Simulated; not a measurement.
# Single-point calculation of CH₄

The run: single-point calculation of CH₄. Method and program: RKS BHLYP-D4/def2-TZVPP.

The geometry comes from this level: PBE0-D4/def2-TZVP.

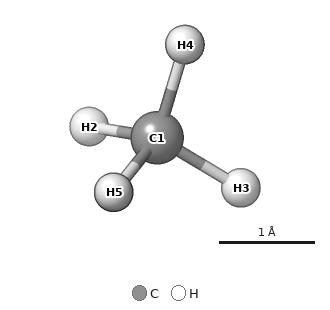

**Figure 1.** The structure as given in the input (ball-and-stick view, seen at a tilt; atoms are numbered from 1 in the order of the input).

Results in brief

```json
{"quantity": "outcome", "value": "converged"}
{"quantity": "total energy", "value": "−1102.1526 eV"}
{"quantity": "mean-field energy", "value": "−1102.1299 eV"}
{"quantity": "dispersion energy", "value": "−0.0228 eV"}
{"quantity": "SCF solution under orbital rotations", "value": "stable"}
{"quantity": "hardware", "value": "8 threads of Intel Xeon @ 2.50GHz, 180 GiB of memory available, shared host"}
{"quantity": "wall time", "value": "0.87 s (CPU time 1.5 s)"}
{"quantity": "peak memory", "value": "0.6 GiB"}
```

The input
```yaml
crystal:
  periodic: [false, false, false]
  atoms:
    - {symbol: C, position_ang: [1.009586, 0.473673, -0.760571]}
    - {symbol: H, position_ang: [0.107976, 0.676002, -0.183077]}
    - {symbol: H, position_ang: [0.783633, 0.546147, -1.824072]}
    - {symbol: H, position_ang: [1.777640, 1.202062, -0.501963]}
    - {symbol: H, position_ang: [1.369093, -0.529509, -0.533161]}
basis:
  gaussian: {orbitals: def2-TZVPP}
hamiltonian: {xc: {name: BHLYP}, dispersion: d4}
```

Run as:
```bash
dft run in.yaml --threads 8 --pin off --events-out ev --progress --plain --max-ram 19148MiB
```

Log
```
Functional definition: BHLYP
  name "BHLYP"
  cite "Becke, J. Chem. Phys. 98, 1372 (1993) doi:10.1063/1.464304"
  cite "Becke, Phys. Rev. A 38, 3098 (1988) doi:10.1103/PhysRevA.38.3098"
  cite "Lee, Yang & Parr, Phys. Rev. B 37, 785 (1988) doi:10.1103/PhysRevB.37.785"
  parameter a = 0.5
  exchange = (1 - a)*b88_x + a*exact_x
  correlation = lyp_c
457 factors; their error is unknown
mean field evaluation 1: about -1099.0682 eV, gradient 3.7e1 eV
mean field evaluation 2: about -1100.1198 eV, gradient 2.9e1 eV
mean field evaluation 4: about -1102.1321 eV, gradient 9.4e-2 eV
mean field evaluation 8: about -1102.1298 eV, gradient 7.5e-5 eV
mean field -1102.12975550 eV, -40.5025214643 hartree, gradient 7.7e-5 eV, S^2 0.000000; 0 other end points of the search recorded, 0 dependent functions left out
reference -1102.12988027 eV, -40.5025260494 hartree; 5, 5 occupied and 82, 82 virtual orbitals, 457 factors
Total energy: -1102.15264098 eV, -40.5033624901 hartree
```
